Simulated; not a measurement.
Single-point calculation of CHSeSi

CHSeSi, multiplicity 2, SMILES [C]#[Si][SeH], computed with UKS PBE0-D4/def2-TZVPP.

The geometry is a minimum found at another level. The geometry comes from this level: PBE0-D4/def2-TZVP.

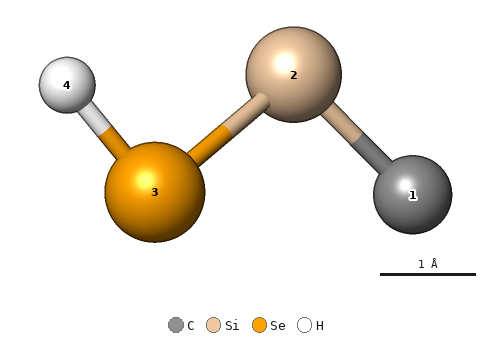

*The structure (ball-and-stick view, seen at a tilt; atoms are numbered from 1 in the order of the input).*

### Summary

```json
{"quantity": "outcome", "value": "converged"}
{"quantity": "total energy", "value": "−74263.4239 eV"}
{"quantity": "mean-field energy", "value": "−74263.3281 eV"}
{"quantity": "dispersion energy", "value": "−0.0959 eV"}
{"quantity": "⟨S²⟩", "value": "1.345"}
{"quantity": "SCF solution under orbital rotations", "value": "stable"}
{"quantity": "HOMO (either spin)", "value": "−6.70 eV"}
{"quantity": "LUMO (either spin)", "value": "−3.79 eV"}
{"quantity": "hardware", "value": "2 threads of Intel Xeon @ 2.50GHz, 11 GiB of memory available, shared host"}
{"quantity": "wall time", "value": "39 s (CPU time 75 s)"}
{"quantity": "peak memory", "value": "0.54 GiB"}
```

### Remarks

⟨S²⟩ is 1.34 against 0.75 for a pure state: the solution is spin-contaminated.

### Input file
```yaml
crystal:
  periodic: [false, false, false]
  atoms:
    - {symbol: C, position_ang: [-1.916240, 0.908319, 0.598401]}
    - {symbol: Si, position_ang: [-0.568454, -0.280942, 0.871318]}
    - {symbol: Se, position_ang: [0.736679, 0.191525, -0.911222]}
    - {symbol: H, position_ang: [1.748025, -0.818903, -0.558497]}
basis:
  gaussian: {orbitals: def2-TZVPP}
magnetization: {spin_polarized: true, initial_magnetization: 1}
hamiltonian: {xc: pbe0, dispersion: d4}
output: {orbitals: {seedname: orbitals}}
```

Command:
```bash
dft run in.yaml --threads 2 --pin off --events-out ev --progress --plain --max-ram 4352MiB
```

### Log
```
Functional definition: PBE0
  name "PBE0"
  cite "Adamo & Barone, J. Chem. Phys. 110, 6158 (1999) doi:10.1063/1.478522"
  cite "Perdew, Burke & Ernzerhof, Phys. Rev. Lett. 77, 3865 (1996) doi:10.1103/PhysRevLett.77.3865"
  parent pbe
  parameter a = 0.25
  parameter kappa = 0.804
  parameter beta = 0.06672455060314922
  exchange = (1 - a)*pbe_x(kappa = kappa, mu = beta*pi^2/3) + a*exact_x
  correlation = pbe_c(beta = beta)
942 factors; their error is unknown
mean field evaluation 1: about -74253.0344 eV, gradient 3.9e1 eV
mean field evaluation 2: about -74182.7714 eV, gradient 7.9e1 eV
mean field evaluation 4: about -74262.3786 eV, gradient 7.3e0 eV
mean field evaluation 8: about -74262.7481 eV, gradient 4.0e-1 eV
mean field evaluation 16: about -74263.3280 eV, gradient 1.2e-3 eV
mean field evaluation 32: about -74262.8934 eV, gradient 2.5e-1 eV
mean field evaluation 64: about -74262.6904 eV, gradient 1.5e0 eV
mean field evaluation 96: about -74263.2329 eV, gradient 2.8e-5 eV
mean field -74263.32804302 eV, -2729.1269680894 hartree, gradient 7.4e-6 eV, S^2 1.344724; 8 other end points of the search recorded, 0 dependent functions left out
reference -74263.32806817 eV, -2729.1269690136 hartree; 28, 27 occupied and 107, 108 virtual orbitals, 942 factors
Total energy: -74263.42393100 eV, -2729.1304919075 hartree
```

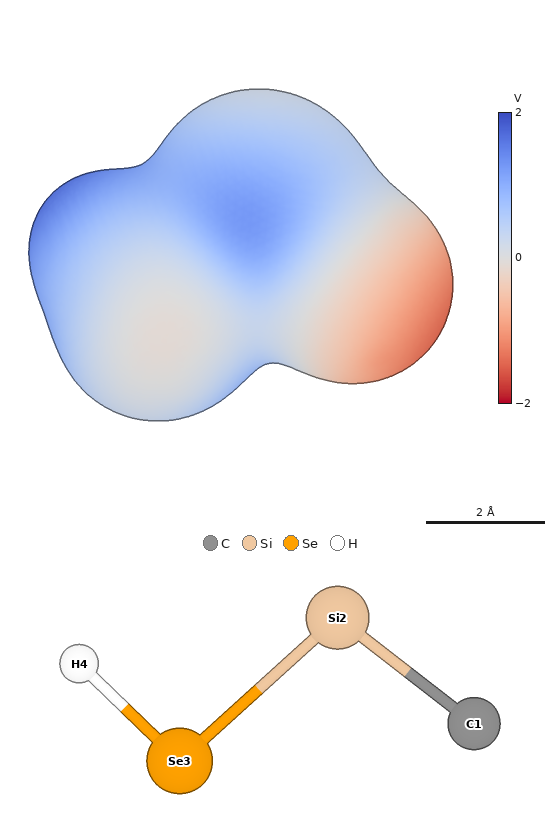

*The molecular electrostatic potential painted on the density surface at 0.002 e/bohr³, seen face on; red is negative and blue positive. The bare structure is drawn below in the same view.*

A positive charge is drawn to the negative regions and a negative charge to the positive ones.

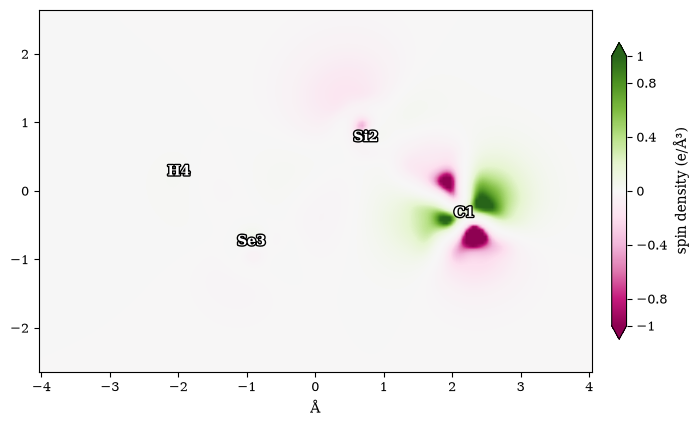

*Spin density on the molecular plane.*

Atoms in the plane: C, Si, Se and H. The unpaired spin (1 electron) lies mostly on C1 (about 0.9) and Se3 (about 0.1), in electrons by Hirshfeld's partition.

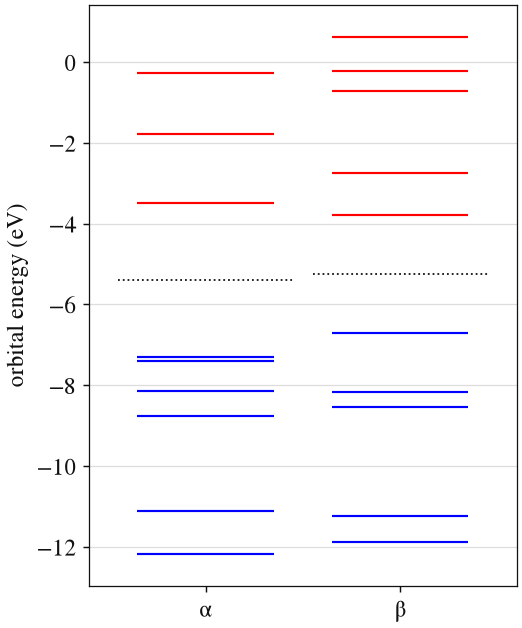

*Orbital energies near the frontier for α and β spins; the dotted line parts filled from empty levels, and levels within 0.02 eV of each other stand side by side.*

α: highest filled −7.29 eV, lowest empty −3.49 eV, 3.80 eV apart; β: highest filled −6.70 eV, lowest empty −3.79 eV, 2.91 eV apart.
